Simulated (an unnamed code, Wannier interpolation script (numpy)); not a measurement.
# ZnPt: Hall response under strain

Aim: follow the Hall conductivities of ZnPt as the cell is strained.

Calculated with the unnamed code; PBE, plane waves, spinors with spin–orbit coupling; Wannier interpolation.

## 1. Set-up

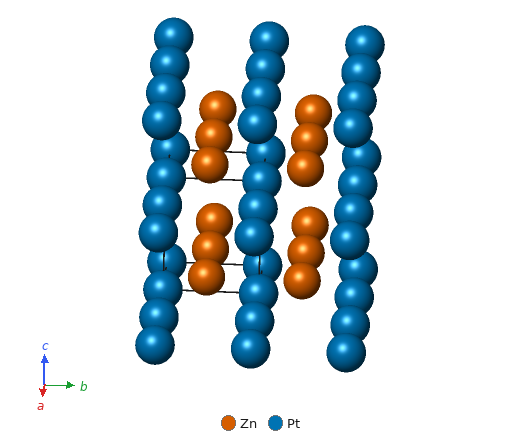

The starting structure, seen slightly off an axis (zinc orange, platinum blue). 3×2×2 cells are drawn. Some periodic images of atoms are drawn too.

The cell is taken from the Crystallography Open Database. 

## 2. SCF on spinors, the unnamed code

Without spin–orbit coupling the spin Hall conductivity of a non-magnetic crystal vanishes, so the run uses two-component states. It also sets the energy scale for the windows of the Wannier step. A path through the zone is solved too, as a test for the model.

input.yaml reads:

```yaml
crystal:
  lattice:
    - [2.864, 0.0, 0.0]
    - [0.0, 2.864, 0.0]
    - [0.0, 0.0, 3.51]
  atoms:
    - { symbol: Zn, position: [0.5, 0.5, 0.5] }
    - { symbol: Pt, position: [0.0, 0.0, 0.0] }
kpoints:
  mp_grid: { grid: [7, 7, 6] }
  band_path:
    path:
      - [0.0, 0.0, 0.0]
      - [0.0, 0.5, 0.0]
      - [0.5, 0.5, 0.0]
      - [0.0, 0.0, 0.0]
      - [0.0, 0.0, 0.5]
      - [0.0, 0.5, 0.5]
    npoints: 15
scf:
  occupations: { method: fermi_dirac, width: 0.05 }
  n_extra_bands: 16
  max_iter: 120
hamiltonian:
  xc: pbe
magnetization:
  noncollinear: true
  spin_orbit: true
output:
  write_bands: true
  eigenvalues: true
checkpoint:
  write: ck
```

Command:

```sh
$ dft run input.yaml --threads 4 --pin off --max-ram 9216MiB --backend cpu --events-out ev --progress --plain --runs-dir out
```

Numbers of over 12 decimals in the logs are rounded to 6 here.

Log:

```text
scf.n_extra_bands = 16 over 30 filled bands (N_el = 30.0): the run solves 46 bands
Engine: dft, x86_64-unknown-linux-gnu
Pseudopotentials: kind: paw_fr
Pseudopotential: Zn, paw_fr, valence charge 12, recommended cutoff 420 eV (normal), Zn.paw#standard-fr
Pseudopotential: Pt, paw_fr, valence charge 18, recommended cutoff 420 eV (normal), Pt.paw#standard-fr
Functional definition: PBE
[...]
k-point 0: bands = [... 26 lower, 16.5011, 16.5011, 17.3298, 17.3298, 20.2988, 20.2988, 25.9590, 25.9590, ... 12 higher]
  k-point 1: bands = [... 26 lower, 16.3200, 16.3200, 17.2430, 17.2430, 18.7247, 18.7247, 26.6332, 26.6332, ... 12 higher]
  k-point 2: bands = [... 26 lower, 15.9391, 15.9391, 16.8823, 16.8823, 17.1343, 17.1343, 28.6079, 28.6079, ... 12 higher]
  k-point 39: bands = [... 26 lower, 17.6040, 17.6040, 20.7907, 20.7907, 21.0163, 21.0163, 22.3434, 22.3434, ... 12 higher]
[key lines of the parts left out:]
SCF converged after 8 iterations
Magnetization: |M| = 0.0000 μB,  M = (+0.0000, +0.0000, +0.0000) μB
Free energy (F): -15877.791695 eV
Fermi energy:    18.115417 eV
```

The job ended after 10 s (4 threads of AMD EPYC 7R13 (Zen 3), shared host; peak memory 0.63 GiB).

Numbers from this step:

- Fermi energy: 18.12 eV

The run, held to time reversal, converged; its Fermi energy lies at 18.12 eV on this program's zero.

## 3. Wannier functions

The dense sums are done on a tight-binding model made from this coarse mesh. The frozen window covers the Fermi energy, where the model has to be best; the outer window reaches high to give the trial orbitals states to project on.

Trial orbitals: Zn 4s, Zn 4p, Zn 3d, Pt 6s, Pt 6p and Pt 5d (36 spinor functions). The windows are counted from the Fermi energy of the run before: outer to 42.0 eV above it, frozen to 3.0 eV.

input.yaml, the sections that differ from step 2:

```yaml
kpoints:
  mp_grid: { grid: [7, 7, 6] }
checkpoint:
  read: ck
output:
  wannier:
    kmesh: [5, 5, 4]
    projections:
      - { species: Zn, l: s, shell: 4 }
      - { species: Zn, l: p, shell: 4 }
      - { species: Zn, l: d, shell: 3 }
      - { species: Pt, l: s, shell: 6 }
      - { species: Pt, l: p, shell: 6 }
      - { species: Pt, l: d, shell: 5 }
    seedname: w
    disentanglement: { window: [7.44, 60.16], frozen_window: [7.44, 21.12] }
# crystal, scf, hamiltonian, magnetization: as in step 2
```

Log:

```text
Zn: the file doesn't list 4p, so it is added from the neutral free atom; the dataset's partial waves leave at most 2.0e-4 of an orbital's norm unspanned inside its sphere
Pt: the file doesn't list 6p, so it is added from the neutral free atom; the dataset's partial waves leave at most 1.5e-2 of an orbital's norm unspanned inside its sphere
[...]
Crystal: 2 atoms, lattice volume = 28.791 Å³
[...]
k-point 0: bands = [... 26 lower, 16.5012, 16.5012, 17.3298, 17.3298, 20.2988, 20.2988, 25.9590, 25.9590, ... 12 higher]
  k-point 1: bands = [... 26 lower, 16.3200, 16.3200, 17.2431, 17.2431, 18.7247, 18.7247, 26.6332, 26.6332, ... 12 higher]
  k-point 2: bands = [... 26 lower, 15.9391, 15.9391, 16.8824, 16.8824, 17.1344, 17.1344, 28.6079, 28.6079, ... 12 higher]
  k-point 39: bands = [... 26 lower, 17.6041, 17.6041, 20.7907, 20.7907, 21.0162, 21.0162, 22.3434, 22.3434, ... 12 higher]
[key lines of the parts left out:]
SCF converged after 3 iterations
Magnetization: |M| = 0.0000 μB,  M = (+0.0000, +0.0000, +0.0000) μB
Free energy (F): -15877.791695 eV
Fermi energy:    18.115440 eV
```

It took 12 s on 4 threads; peak memory 0.9 GiB.

The run wrote the overlaps, projections and energies for the next step.

## 4. Berry-phase sums

The spin Berry curvature peaks sharply where spin–orbit coupling splits states near the Fermi energy, so the sum is repeated on finer meshes, and a temperature smooths the occupation step.

A script picks the subspace from the projections, lowers the spread by a short descent, and takes spin and orbital operators from the orthonormalised projections. Pairs of states closer than 0.02 eV are damped in the spin and orbital sums (the key broadening serves the optics alone). Meshes are rounded to multiples of the Wannier mesh, and the results are averaged over the point group, which imposes its zeros and equalities. The tops of the windows are set anew from the energies on the Wannier mesh. 

berry.in reads:

```
seed = w
model = projections
fermi_energy = 18.11542
temperature = 100
threads = 4
electrons = 22
meshes = 20 20 16  40 40 32  65 65 52
reduce_mesh = true
outer_window = 7.44 58.67
frozen_window = 7.44 21.12
subspace_iterations = 15
spread_steps = 150
start = atomic
broadening = 0.1
bands_file = bands.tsv
path = 0 0 0  0 0.5 0  0.5 0.5 0  0 0 0  0 0 0.5  0 0.5 0.5
check_window = 1.5
```

Command:

```sh
$ python berry.py berry.in
```

Log:

```text
Wannier interpolation of Berry-phase quantities

 bands 80, functions 36, k-points 100 (5 5 4), neighbours 6
 states in the outer window: 64 to 70; frozen: 22 to 24
 subspace: Omega_I = 22.9028 A^2 after 15 iterations; least singular value of the projections 8.77e-02; spread descent 59 steps; share on the trial orbitals 0.9908
 total spread 37.4719 A^2
   n      centre (A)                     spread (A^2)
   1    1.4317    1.4321    1.7550     1.2948
   2    1.4323    1.4318    1.7550     1.2948
   3    1.4320    1.4320    1.7550     1.4993
   4    1.4320    1.4320    1.7550     1.4993
   5    1.4324    1.4320    1.7550     1.4647
   6    1.4316    1.4320    1.7550     1.4647
[...]
sums are averaged over 32 operations of the point group (16 with time reversal)
 Fermi level of the model for 22 electrons at 100 K: 17.9764 eV (-139 meV from the typed one)

 bands on the path within 1.5 eV of the Fermi level: miss against the run's own, r.m.s. 20.3 meV, largest 55 meV (434 levels)
 model ready after 11 s

 anomalous Hall conductivity at the Fermi level (S/cm)
   mesh            T = 0: yz          zx          xy    |  T: yz          zx          xy       seconds   points summed
   20   20   16          0.0         0.0         0.0  |         0.0         0.0         0.0       3.7      6400
   40   40   32          0.0         0.0         0.0  |         0.0         0.0         0.0       4.6      7500
   65   65   52          0.0         0.0         0.0  |         0.0         0.0         0.0      11.9     19600
 mesh 20 20 16: spin Hall z:xy x:yz y:zx     304.7     527.0     462.6; orbital    -230.6    -500.8     784.3; Nernst   0.000   0.000   0.000
 mesh 40 40 32: spin Hall z:xy x:yz y:zx     299.9     536.6     466.7; orbital    -197.1    -509.0     814.2; Nernst   0.000   0.000   0.000
 mesh 65 65 52: spin Hall z:xy x:yz y:zx     288.6     528.1     458.5; orbital    -200.6    -501.4     813.4; Nernst   0.000   0.000   0.000
 largest part removed by the averaging on the shifted mesh 20 20 16 (noise of model and mesh): ahc 0, shc 4, ohc 27

 at the Fermi level, T = 100 K: states below 22.001, density of states 0.523 /eV a cell
[...]
plasma energies xx yy zz (eV):    7.171    7.171    8.542
[...]
spin Hall conductivity ((hbar/e) S/cm); rows current, columns field
   x         0.0        0.0        0.0
             0.0        0.0      528.1
             0.0     -458.5        0.0
   y         0.0        0.0     -528.1
             0.0        0.0        0.0
           458.5        0.0        0.0
   z         0.0      288.6        0.0
          -288.6        0.0        0.0
             0.0        0.0        0.0
 orbital (atom-centred) Hall conductivity ((hbar/e) S/cm); rows current, columns field
   x         0.0        0.0        0.0
             0.0        0.0     -501.4
             0.0     -813.4        0.0
   y         0.0        0.0      501.4
             0.0        0.0        0.0
           813.4        0.0        0.0
   z         0.0     -200.6        0.0
           200.6        0.0        0.0
             0.0        0.0        0.0
[...]
done after 32 s
```

Elapsed: 32 s, on 4 threads; peak memory 0.42 GiB.

Counting electrons on the dense mesh moves the Fermi energy by -139 meV from the typed one; the mesh and smearing of the self-consistent run and the miss of the model all enter. All sums of the script use the moved value.

The model follows the run's bands within 1.5 eV of the Fermi energy to 20 meV r.m.s. and 55 meV at worst, inside the 50 and 400 meV that were set as limits.

On the meshes from coarse to fine the spin Hall component z:xy at 100 K reads 305, 300 and 289 (hbar/e) S/cm. The last step changes it by about 4 %.

T = 100 K, mesh [65, 65, 52]. The spin Hall conductivity by shift of the Fermi energy, zero at the neutral filling; values in (hbar/e) S/cm:

| shift of the Fermi energy (eV) | z:xy | x:yz | y:zx |
| --- | --- | --- | --- |
| -1.50 | -32.4 | 909 | 1302 |
| -1.25 | 139 | 1330 | 1425 |
| -1.00 | 485 | 1190 | 1276 |
| -0.75 | 401 | 859 | 865 |
| -0.50 | 350 | 670 | 644 |
| -0.25 | 306 | 569 | 524 |
| 0.00 | 289 | 528 | 458 |
| 0.25 | 264 | 502 | 446 |
| 0.50 | 166 | 432 | 409 |
| 0.75 | 102 | 378 | 378 |
| 1.00 | 52.6 | 330 | 349 |
| 1.25 | 30.8 | 296 | 326 |
| 1.50 | 15.6 | 272 | 311 |

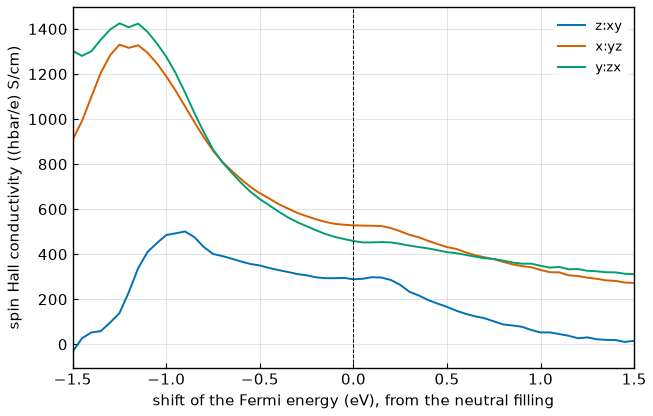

Spin Hall conductivity against shift of the Fermi energy.

## 5. Self-consistent run, the unnamed code

The cell is changed (axial strain +0.080, counted from the unstrained cell), and the chain is run anew.

The cell differs from the one that the last finished run ended in (a 2.864 → 2.756 Å, b 2.864 → 2.756 Å, c 3.510 → 3.791 Å).

input.yaml, the sections that differ from step 3:

```yaml
crystal:
  lattice:
    - [2.75588528, 0.0, 0.0]
    - [0.0, 2.75588528, 0.0]
    - [0.0, 0.0, 3.7908]
  atoms:
    - { symbol: Zn, position: [0.5, 0.5, 0.5] }
    - { symbol: Pt, position: [0.0, 0.0, 0.0] }
kpoints:
  mp_grid: { grid: [8, 8, 6] }
  band_path:
    path:
      - [0.0, 0.0, 0.0]
      - [0.0, 0.5, 0.0]
      - [0.5, 0.5, 0.0]
      - [0.0, 0.0, 0.0]
      - [0.0, 0.0, 0.5]
      - [0.0, 0.5, 0.5]
    npoints: 15
output:
  write_bands: true
  eigenvalues: true
checkpoint:
  write: ck
# scf, hamiltonian, magnetization: as in step 3
```

Command:

```sh
$ dft run input.yaml --threads 4 --pin off --max-ram 9216MiB --backend cpu --events-out ev --progress --plain --runs-dir out
```

Log:

```text
[...]
Crystal: 2 atoms, lattice volume = 28.791 Å³
Basis set: ecut = 420 eV, 561 PW (Γ)
Bands: 46, of which v1, the nominal top of the filled ones, is band 30 counted from 1 (29 counted from 0)
Symmetry: 16 space group operations + 16 with time reversal
[...]
k-points: 60 of 384
Projection manifold: j_resolved (fully-relativistic pseudo-atomic orbitals)
[...]
k-point 0: bands = [... 26 lower, 16.7059, 16.7059, 17.7175, 17.7175, 18.7074, 18.7074, 24.8727, 24.8727, ... 12 higher]
  k-point 1: bands = [... 26 lower, 16.5751, 16.5751, 17.4574, 17.4574, 17.6782, 17.6782, 26.7460, 26.7460, ... 12 higher]
  k-point 2: bands = [... 26 lower, 16.3109, 16.3109, 16.3391, 16.3391, 17.6195, 17.6195, 29.4511, 29.4511, ... 12 higher]
  k-point 59: bands = [... 26 lower, 18.8037, 18.8037, 21.2103, 21.2103, 22.1522, 22.1522, 24.0097, 24.0097, ... 12 higher]
[key lines of the parts left out:]
SCF converged after 8 iterations
Magnetization: |M| = 0.0000 μB,  M = (+0.0000, +0.0000, +0.0000) μB
Free energy (F): -15877.738029 eV
Fermi energy:    17.865293 eV
```

Wall time 4.4 s (4 threads); peak memory 0.67 GiB; 17 s of CPU time.

This step gave:

* Fermi energy: 17.87 eV

The run, held to time reversal, converged; its Fermi energy lies at 17.87 eV on this program's zero.

## 6. The Wannier set

The Wannier step is made anew for this run.

Trial orbitals: Zn 4s, Zn 4p, Zn 3d, Pt 6s, Pt 6p and Pt 5d (36 spinor functions). The windows are counted from the Fermi energy of the run before: outer to 42.0 eV above it, frozen to 3.0 eV.

input.yaml, the sections that differ from step 5:

```yaml
kpoints:
  mp_grid: { grid: [8, 8, 6] }
checkpoint:
  read: ck
output:
  wannier:
    kmesh: [5, 5, 4]
    projections:
      - { species: Zn, l: s, shell: 4 }
      - { species: Zn, l: p, shell: 4 }
      - { species: Zn, l: d, shell: 3 }
      - { species: Pt, l: s, shell: 6 }
      - { species: Pt, l: p, shell: 6 }
      - { species: Pt, l: d, shell: 5 }
    seedname: w
    disentanglement: { window: [7.44, 59.91], frozen_window: [7.44, 20.87] }
# crystal, scf, hamiltonian, magnetization: as in step 5
```

Log:

```text
[...]
Crystal: 2 atoms, lattice volume = 28.791 Å³
Basis set: ecut = 420 eV, 561 PW (Γ)
Bands: 46, of which v1, the nominal top of the filled ones, is band 30 counted from 1 (29 counted from 0)
Symmetry: 16 space group operations + 16 with time reversal
[...]
k-points: 60 of 384
Projection manifold: j_resolved (fully-relativistic pseudo-atomic orbitals)
[...]
k-point 0: bands = [... 26 lower, 16.7060, 16.7060, 17.7176, 17.7176, 18.7074, 18.7074, 24.8727, 24.8727, ... 12 higher]
  k-point 1: bands = [... 26 lower, 16.5751, 16.5751, 17.4574, 17.4574, 17.6783, 17.6783, 26.7460, 26.7460, ... 12 higher]
  k-point 2: bands = [... 26 lower, 16.3110, 16.3110, 16.3392, 16.3392, 17.6196, 17.6196, 29.4511, 29.4511, ... 12 higher]
  k-point 59: bands = [... 26 lower, 18.8038, 18.8038, 21.2103, 21.2103, 22.1522, 22.1522, 24.0097, 24.0097, ... 12 higher]
[key lines of the parts left out:]
SCF converged after 3 iterations
Magnetization: |M| = 0.0000 μB,  M = (+0.0000, +0.0000, +0.0000) μB
Free energy (F): -15877.738029 eV
Fermi energy:    17.865309 eV
```

Elapsed: 13 s, on 4 threads; peak memory 0.9 GiB.

The run wrote the overlaps, projections and energies for the next step.

## 7. Sums over the zone

The script again builds its own model from the overlaps and sums it.

Edit berry.in of step 4 so:

```diff
@@ -2,3 +2,3 @@
 model = projections
-fermi_energy = 18.11542
+fermi_energy = 17.86529
 temperature = 100
@@ -8,4 +8,4 @@
 reduce_mesh = true
-outer_window = 7.44 58.67
-frozen_window = 7.44 21.12
+outer_window = 7.44 58.06
+frozen_window = 7.44 20.87
 subspace_iterations = 15
```

Command:

```sh
$ python berry.py berry.in
```

Log:

```text
Wannier interpolation of Berry-phase quantities

 bands 80, functions 36, k-points 100 (5 5 4), neighbours 6
 states in the outer window: 62 to 70; frozen: 22 to 24
 subspace: Omega_I = 23.2961 A^2 after 15 iterations; least singular value of the projections 8.63e-02; spread descent 150 steps; share on the trial orbitals 0.9911
 total spread 29.5585 A^2
   n      centre (A)                     spread (A^2)
   1    0.8187    1.4455    1.8741     0.8187
   2    1.9331    1.4353    1.8870     0.8137
   3    1.3776    1.3928    2.4143     0.8646
   4    1.3791    1.3937    2.4068     0.8433
   5    1.9421    1.4412    1.8733     0.8120
   6    0.8160    1.4248    1.8872     0.8074
[...]
sums are averaged over 32 operations of the point group (16 with time reversal)
 Fermi level of the model for 22 electrons at 100 K: 17.9496 eV (+84 meV from the typed one)

 bands on the path within 1.5 eV of the Fermi level: miss against the run's own, r.m.s. 22.6 meV, largest 109 meV (468 levels)
 model ready after 19 s

 anomalous Hall conductivity at the Fermi level (S/cm)
   mesh            T = 0: yz          zx          xy    |  T: yz          zx          xy       seconds   points summed
   20   20   16          0.0         0.0         0.0  |         0.0         0.0         0.0       3.8      6400
   40   40   32          0.0         0.0         0.0  |         0.0         0.0         0.0       4.5      7500
   65   65   52          0.0         0.0         0.0  |         0.0         0.0         0.0      10.9     19600
 mesh 20 20 16: spin Hall z:xy x:yz y:zx     263.7     444.8     455.2; orbital    -337.5    -309.7     630.2; Nernst   0.000   0.000   0.000
 mesh 40 40 32: spin Hall z:xy x:yz y:zx     259.2     458.5     464.8; orbital    -341.8    -302.0     632.7; Nernst   0.000   0.000   0.000
 mesh 65 65 52: spin Hall z:xy x:yz y:zx     258.8     447.1     456.8; orbital    -349.6    -300.9     632.7; Nernst   0.000   0.000   0.000
 largest part removed by the averaging on the shifted mesh 20 20 16 (noise of model and mesh): ahc 3, shc 18, ohc 19

 at the Fermi level, T = 100 K: states below 22.001, density of states 0.541 /eV a cell
[...]
plasma energies xx yy zz (eV):    7.019    7.019    7.758
[...]
spin Hall conductivity ((hbar/e) S/cm); rows current, columns field
   x         0.0        0.0        0.0
             0.0        0.0      447.1
             0.0     -456.8        0.0
   y         0.0        0.0     -447.1
             0.0        0.0        0.0
           456.8        0.0        0.0
   z         0.0      258.8        0.0
          -258.8        0.0        0.0
             0.0        0.0        0.0
 orbital (atom-centred) Hall conductivity ((hbar/e) S/cm); rows current, columns field
   x         0.0        0.0        0.0
             0.0        0.0     -300.9
             0.0     -632.7        0.0
   y         0.0        0.0      300.9
             0.0        0.0        0.0
           632.7        0.0        0.0
   z         0.0     -349.6        0.0
           349.6        0.0        0.0
             0.0        0.0        0.0
[...]
done after 38 s
```

It took 39 s on 4 threads; peak memory 0.43 GiB.

Counting electrons on the dense mesh moves the Fermi energy by +84 meV from the typed one; the mesh and smearing of the self-consistent run and the miss of the model all enter. All sums of the script use the moved value.

The model follows the run's bands within 1.5 eV of the Fermi energy to 23 meV r.m.s. and 109 meV at worst, inside the 50 and 400 meV that were set as limits.

On the meshes from coarse to fine the spin Hall component z:xy at 100 K reads 264, 259 and 259 (hbar/e) S/cm. The last step changes it by under 1 %, so at the Fermi energy the sum has settled for this model.

## 8. The state with spin–orbit coupling, the unnamed code

The cell is changed (axial strain +0.040, counted from the unstrained cell), and the chain is run anew.

The cell differs from the one that the last finished run ended in (a 2.756 → 2.808 Å, b 2.756 → 2.808 Å, c 3.791 → 3.650 Å).

input.yaml, the sections that differ from step 6:

```yaml
crystal:
  lattice:
    - [2.80838306, 0.0, 0.0]
    - [0.0, 2.80838306, 0.0]
    - [0.0, 0.0, 3.6504]
  atoms:
    - { symbol: Zn, position: [0.5, 0.5, 0.5] }
    - { symbol: Pt, position: [0.0, 0.0, 0.0] }
kpoints:
  mp_grid: { grid: [7, 7, 6] }
  band_path:
    path:
      - [0.0, 0.0, 0.0]
      - [0.0, 0.5, 0.0]
      - [0.5, 0.5, 0.0]
      - [0.0, 0.0, 0.0]
      - [0.0, 0.0, 0.5]
      - [0.0, 0.5, 0.5]
    npoints: 15
output:
  write_bands: true
  eigenvalues: true
checkpoint:
  write: ck
# scf, hamiltonian, magnetization: as in step 6
```

Command:

```sh
$ dft run input.yaml --threads 4 --pin off --max-ram 9216MiB --backend cpu --events-out ev --progress --plain --runs-dir out
```

Log:

```text
[...]
Crystal: 2 atoms, lattice volume = 28.791 Å³
Basis set: ecut = 420 eV, 545 PW (Γ)
Bands: 46, of which v1, the nominal top of the filled ones, is band 30 counted from 1 (29 counted from 0)
Symmetry: 16 space group operations + 16 with time reversal
[...]
k-points: 40 of 294
Projection manifold: j_resolved (fully-relativistic pseudo-atomic orbitals)
[...]
k-point 0: bands = [... 26 lower, 16.6053, 16.6053, 17.5184, 17.5184, 19.4518, 19.4518, 25.8528, 25.8528, ... 12 higher]
  k-point 1: bands = [... 26 lower, 16.4493, 16.4493, 17.4601, 17.4601, 18.0455, 18.0455, 27.1732, 27.1732, ... 12 higher]
  k-point 2: bands = [... 26 lower, 16.1298, 16.1298, 16.5243, 16.5243, 17.3796, 17.3796, 29.0703, 29.0703, ... 12 higher]
  k-point 39: bands = [... 26 lower, 17.8383, 17.8383, 20.8572, 20.8572, 21.1532, 21.1532, 22.4253, 22.4253, ... 12 higher]
[key lines of the parts left out:]
SCF converged after 8 iterations
Magnetization: |M| = 0.0000 μB,  M = (+0.0000, +0.0000, +0.0000) μB
Free energy (F): -15877.771615 eV
Fermi energy:    18.051758 eV
```

It took 3.7 s on 4 threads; peak memory 0.64 GiB.

This step gave:

```
Fermi energy : 18.05 eV
```

The run, held to time reversal, converged; its Fermi energy lies at 18.05 eV on this program's zero.

(Part 1 of 2 ends here.)

[Logs and program files are shortened in this print: banners, set-up blocks, solver, clock and traceback lines can be left out without a mark of their own.]

[Logs are printed without paths, hosts, clocks, repeated set-up lines and the standing remarks that a program may print on its own settings, such as how far it seeks lower states.]

[Hosts, paths, dates, database ids (printed as entryN), source tags and the programs' standing remarks are cut or masked in the printed files.]

[Where a cell is said to come from a database of computed structures, the database is the Materials Project.]

[Lattice constants of own cells that a recipe calls measured were typed without a cited source.]
